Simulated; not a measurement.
# Electron bands of NbRh₃

NbRh₃, cubic, space group Pm3̄m (No. 221), with a = 3.865 Å. These bands were calculated with the LDA functional (a plane-wave cutoff of 420 eV and 10 × 10 × 10 k-points). Dots are the computed points. Zero is the Fermi level.

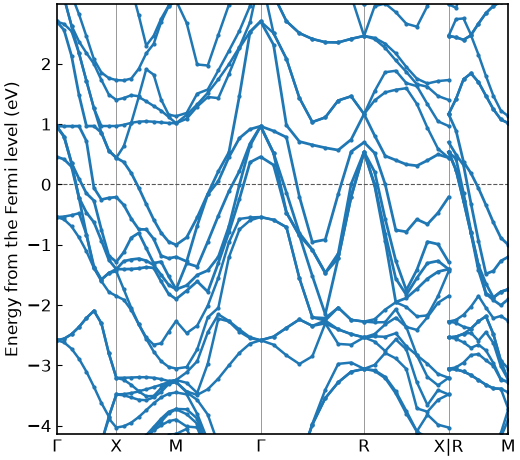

There is no gap: five bands pass through the Fermi level on the path. The lowest of them runs from −2.15 eV between R and Γ (about 37 % of the way from R) to 0.54 eV at R. Another, higher up, runs from −1.88 eV between M and R (about 25 % of the way from M) to 0.96 eV at Γ. Spin–orbit coupling isn't included.

The run (SCF, states at listed k-points, bands and DOS, LDA, NbRh3, 4 atoms, k-mesh 10×10×10, cutoff 420 eV, dense mesh 12×12×12) took 2.9 s on 4 threads of Intel Xeon 6975P-C (Granite Rapids), shared host.
